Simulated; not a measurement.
# ZrO₂: how the Seebeck coefficient falls with doping

ZrO₂, tetragonal, space group P4₂/nmc (No. 137), a = 3.584 Å and c = 5.178 Å. Bands from the unnamed code (PBEsol, 14 × 14 × 10 k-points) were interpolated to a fine mesh. The Boltzmann equation is solved for rigid bands with a constant relaxation time τ.

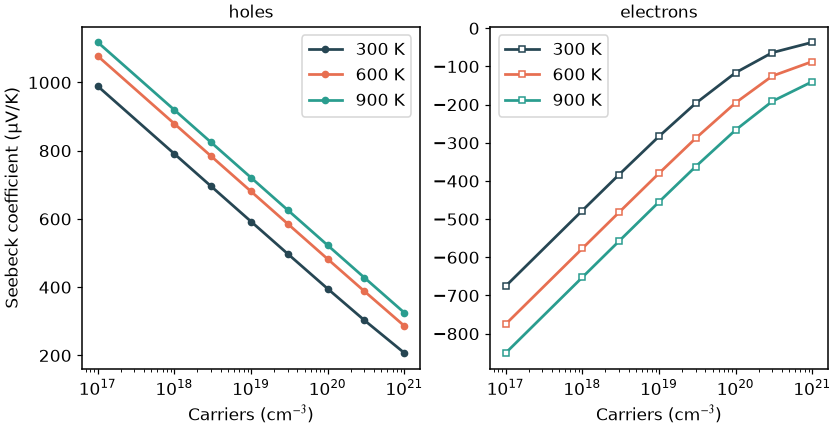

At 300 K and 10²⁰ carriers per cm³, S is 395 µV/K for holes and −116 µV/K for electrons. The density-of-states masses at 300 K, all valleys counted, are 8.7 m_e for holes and 0.88 m_e for electrons; the heavier side has the larger |S|. Between 10¹⁸ and 10¹⁹ cm⁻³ |S| of electrons falls by 194 µV/K, close to (k_B/e) ln 10 = 198 µV/K, the step per tenfold doping when carriers are few enough for Boltzmann statistics. From 10²⁰ to 10²¹ cm⁻³ |S| of electrons falls by only 79 µV/K; at the heavier doping the Fermi level lies 0.33 eV inside the band. At every doping shown |S| is larger at 900 K than at 300 K. A crystal with so wide a gap can hardly be doped like this; the curves show what its bands alone would give. The bands have no spin–orbit coupling, which in a crystal with Zr shifts and splits the band edges somewhat. Pure ZrO₂ takes this form only at high temperature.

Unless a measurement is named, the values are calculated.

Wall times in the study that this comes from, which may hold more runs than are used here (unnamed code, PBEsol, ZrO2, 6 atoms, k-mesh 6×6×4, cutoff 600 eV), all on 8 threads of Arm Neoverse V1, shared host:

| run | dense mesh | runs | wall time |
| --- | --- | --- | --- |
| SCF | – | 1 | 2.7 s |
| cell relaxation | – | 2 | 5.5 to 7 s each |
| SCF, dense-mesh levels and bands, from a saved state | 14×14×10 | 1 | 6.7 s |
| SCF and states at listed k-points, from a saved state | – | 2 | 1.7 to 5.8 s each |

Each time is that of one step. Some steps read the files of earlier runs, which need not all be listed here.
